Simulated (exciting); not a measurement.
**B K-edge absorption of BAsO4, all-electron BSE**

How far do the exchange and direct terms reshape the B K edge of BAsO4?

Method: X-ray absorption, core-level Bethe-Salpeter equation, exchange and statically screened direct term, Tamm-Dancoff, all-electron LAPW+lo LDA, in exciting sodium.

The database entry behind the starting cell is an old determination (1934), so it need not match the best structure at ambient conditions.

**1. The starting structure**

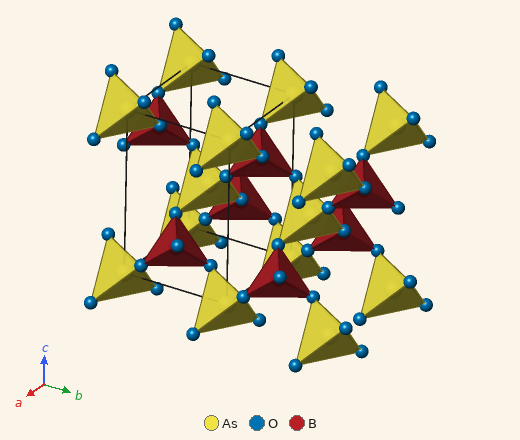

The cell as given, from a free direction (arsenic yellow, oxygen blue, boron red). 1×2×1 cells are drawn. This picture shows the conventional cell, with its axes. Some periodic images of atoms are drawn too.

Structure file:

```xyz
6
Lattice="-2.2290 2.2290 3.3980 2.2290 -2.2290 3.3980 2.2290 2.2290 -3.3980" Properties=species:S:1:pos:R:3 pbc="T T T"
As    0.0000    0.0000    0.0000
O     3.2989    0.7133   -0.9514
O     1.5157    1.0699    4.3494
O    -1.0699    1.5157    2.4466
O     0.7133    1.1591    0.9514
B     0.0000    2.2290    1.6990
```

Differences between curves are given as r.m.s. difference over r.m.s. height.

**2. The self-consistent potential**

The species files are the program's own, with muffin-tin radii set in the input.

Input file input.xml:

```
<input>
  <title>BAsO4</title>
  <structure speciespath="." autormt="false" epslat="1.0e-5">
    <crystal>
      <basevect>-4.2121995310 4.2121995310 6.4212893703</basevect>
      <basevect>4.2121995310 -4.2121995310 6.4212893703</basevect>
      <basevect>4.2121995310 4.2121995310 -6.4212893703</basevect>
    </crystal>
    <species speciesfile="As.xml" rmt="1.765">
      <atom coord="0.0000000000 0.0000000000 0.0000000000"/>
    </species>
    <species speciesfile="O.xml" rmt="1.279">
      <atom coord="0.0200000000 0.6000000000 0.9000000000"/>
      <atom coord="0.8800000000 0.9800000000 0.5800000000"/>
      <atom coord="0.7000000000 0.1200000000 0.1000000000"/>
      <atom coord="0.4000000000 0.3000000000 0.4200000000"/>
    </species>
    <species speciesfile="B.xml" rmt="1.447">
      <atom coord="0.7500000000 0.2500000000 0.5000000000"/>
    </species>
  </structure>
  <groundstate do="fromscratch" xctype="LDA_PW" ngridk="4 4 4" rgkmax="7" gmaxvr="15" nempty="8" swidth="0.001" maxscl="100" epsengy="1e-5"/>
</input>
```

Started as:

```bash
$ OMP_NUM_THREADS=1 mpirun -n 2 exciting
```

The log of the run:

```text
EXCITING SODIUM started
********************************************************************************
* Ground-state run starting from atomic densities                              *
********************************************************************************
+ Starting initialization                                                      +
 Lattice vectors (cartesian) :
     -4.2121995310      4.2121995310      6.4212893703
      4.2121995310     -4.2121995310      6.4212893703
      4.2121995310      4.2121995310     -6.4212893703
 Reciprocal lattice vectors (cartesian) :
     -0.0000000000      0.7458318701      0.4892463916
      0.7458318701     -0.0000000000      0.4892463916
      0.7458318701      0.7458318701      0.0000000000
 Unit cell volume                           :     455.7221144027
 Brillouin zone volume                      :       0.5443014627
 Species :    1 (As)
     parameters loaded from                 :    As.xml
     name                                   :    arsenic
     nuclear charge                         :     -33.00000000
     electronic charge                      :      33.00000000
     atomic mass                            :  136573.72190000
     muffin-tin radius                      :       1.76500000
     # of radial points in muffin-tin       :     350
     atomic positions (lattice) :
       1 :   0.00000000  0.00000000  0.00000000
 Species :    2 (O)
     parameters loaded from                 :    O.xml
     name                                   :    oxygen
     nuclear charge                         :      -8.00000000
     electronic charge                      :       8.00000000
     atomic mass                            :   29165.12203000
     muffin-tin radius                      :       1.27900000
     # of radial points in muffin-tin       :     250
     atomic positions (lattice) :
       1 :   0.02000000  0.60000000  0.90000000
       2 :   0.88000000  0.98000000  0.58000000
       3 :   0.70000000  0.12000000  0.10000000
       4 :   0.40000000  0.30000000  0.42000000
 Species :    3 (B)
     parameters loaded from                 :    B.xml
     name                                   :    boron
     nuclear charge                         :      -5.00000000
     electronic charge                      :       5.00000000
     atomic mass                            :   19707.24741000
     muffin-tin radius                      :       1.44700000
     # of radial points in muffin-tin       :     250
     atomic positions (lattice) :
       1 :   0.75000000  0.25000000  0.50000000
 Total number of atoms per unit cell        :       6
 Spin treatment                             :    spin-unpolarised
 Number of Bravais lattice symmetries       :      16
 Number of crystal symmetries               :       4
 k-point grid                               :       4    4    4
 Total number of k-points                   :      20
 k-point set is reduced with crystal symmetries
 R^MT_min * |G+k|_max (rgkmax)              :       7.00000000
 Species with R^MT_min                      :       2 (O)
 Maximum |G+k| for APW functions            :       5.47302580
 Maximum |G| for potential and density      :      15.00000000
 G-vector grid sizes                        :      45    45    45
 Total number of G-vectors                  :   25959
 Maximum angular momentum used for
     APW functions                          :       8
     computing H and O matrix elements      :       8
     potential and density                  :       8
     inner part of muffin-tin               :       2
 Total nuclear charge                       :     -70.00000000
 Total electronic charge                    :      70.00000000
 Total core charge                          :      28.00000000
 Total valence charge                       :      42.00000000
 Number of empty states                     :       8
 Total number of valence states             :      30
 Maximum Hamiltonian size                   :    1341
 Maximum number of plane-waves              :    1307
 Total number of local-orbitals             :      34
 Exchange-correlation type                  :       3
     Perdew-Wang, Phys. Rev. B 45, 13244 (1992)
 Smearing scheme                            :    Gaussian
 Smearing width                             :       0.00100000
 Using multisecant Broyden potential mixing
+ Ending initialization                                                        +
********************************************************************************
* Groundstate module started                                                   *
********************************************************************************
 Output level for this task is set to normal
+ Self-consistent loop started                                                 +
 Density and potential initialised from atomic data
+ SCF iteration number :    1                                                  +
 Total energy                               :     -2581.55492384
 _______________________________________________________________
 Fermi energy                               :         0.09496995
 Kinetic energy                             :      2634.04635816
 Coulomb energy                             :     -5097.78706866
 Exchange energy                            :      -112.21863075
 Correlation energy                         :        -5.59558259
 DOS at Fermi energy (states/Ha/cell)       :         0.00000000
 Electron charges :
     core                                   :        28.00000000
     core leakage                           :         0.00802868
     valence                                :        42.00000000
     interstitial                           :        11.65633270
     charge in muffin-tin spheres :
                  atom     1    As          :        29.27249883
                  atom     2     O          :         6.47609934
                  atom     3     O          :         6.47609934
                  atom     4     O          :         6.47609934
                  atom     5     O          :         6.47609934
                  atom     6     B          :         3.16677111
     total charge in muffin-tins            :        58.34366730
     total charge                           :        70.00000000
 Estimated fundamental gap                  :         0.25221070
        valence-band maximum at    3      0.5000  0.0000  0.0000
     conduction-band minimum at    1      0.0000  0.0000  0.0000
[... further iterations ...]
| Convergence targets achieved. Performing final SCF iteration                 +
 Total energy                               :     -2582.01835491
 _______________________________________________________________
 Fermi energy                               :         0.14965659
 Kinetic energy                             :      2630.38376774
 Coulomb energy                             :     -5095.33511089
 Exchange energy                            :      -111.50323000
 Correlation energy                         :        -5.56378177
 DOS at Fermi energy (states/Ha/cell)       :         0.00000000
 Electron charges :
     core                                   :        28.00000000
     core leakage                           :         0.00779267
     valence                                :        42.00000000
     interstitial                           :        12.65758592
     charge in muffin-tin spheres :
                  atom     1    As          :        29.68082350
                  atom     2     O          :         6.10324213
                  atom     3     O          :         6.10324213
                  atom     4     O          :         6.10324213
                  atom     5     O          :         6.10324213
                  atom     6     B          :         3.24862208
     total charge in muffin-tins            :        57.34241408
     total charge                           :        70.00000000
 Estimated fundamental gap                  :         0.18453790
        valence-band maximum at    3      0.5000  0.0000  0.0000
     conduction-band minimum at    1      0.0000  0.0000  0.0000
+ Self-consistent loop stopped                                                 +
 STATE.OUT is written
********************************************************************************
* Groundstate module stopped                                                   *
********************************************************************************
 Total time spent (seconds)                 :       460.43
| EXCITING SODIUM stopped                                                      =
```

Wall time 7.7 min (2 MPI ranks of Arm Neoverse V1, shared host).

The mesh shows a gap of 5.02 eV. Core levels (Dirac, from the valence top):

```csv
atom,level,energy (eV)
As,2s1/2,-1478.0
As,2p1/2,-1321.3
As,2p3/2,-1284.8
As,3s1/2,-184.0
As,3p1/2,-131.4
As,3p3/2,-126.3
O,1s1/2,-500.1
B,1s1/2,-170.5
```

**3. A richer basis for the empty states**

Each species file gets more local orbitals, built from u and its energy derivative at 0.15 Ha and u at 0.9 Ha.

input.xml is that of step 2.

Input file SPECIES.xml, added lines:

```
<lo l="L">  <!-- L = 0, 1, 2 -->
  <wf matchingOrder="0" trialEnergy="0.1500" searchE="false"/>
  <wf matchingOrder="1" trialEnergy="0.1500" searchE="false"/>
  <wf matchingOrder="0" trialEnergy="0.9000" searchE="false"/>
</lo>
```

Started as:

```bash
$ OMP_NUM_THREADS=1 mpirun -n 2 exciting
```

The log of the run:

```text
EXCITING SODIUM started
********************************************************************************
* Ground-state run starting from atomic densities                              *
********************************************************************************
+ Starting initialization                                                      +
[... lattice and species ...]
 Spin treatment                             :    spin-unpolarised
 Number of Bravais lattice symmetries       :      16
[...]
valence-band maximum at    3      0.5000  0.0000  0.0000
     conduction-band minimum at    1      0.0000  0.0000  0.0000
+ Self-consistent loop stopped                                                 +
 STATE.OUT is written
********************************************************************************
* Groundstate module stopped                                                   *
********************************************************************************
 Total time spent (seconds)                 :       489.65
| EXCITING SODIUM stopped                                                      =
[key lines of the parts left out:]
Total energy                               :     -2582.02232994
Fermi energy                               :         0.15025140
```

Elapsed: 8.2 min, on 2 MPI ranks.

Against the first ground state the total energy moves by -18 meV an atom and the gap by 0.01 eV.

(Part 1 of 3 ends here.)

[Banner, clock and machine lines of the logs are left out without a mark of their own.]

[Logs are printed without paths, hosts, clocks, repeated set-up lines and the standing remarks that a program may print on its own settings, such as how far it seeks lower states.]

[Hosts, paths, dates, database ids (printed as entryN), source tags and the programs' standing remarks are cut or masked in the printed files.]
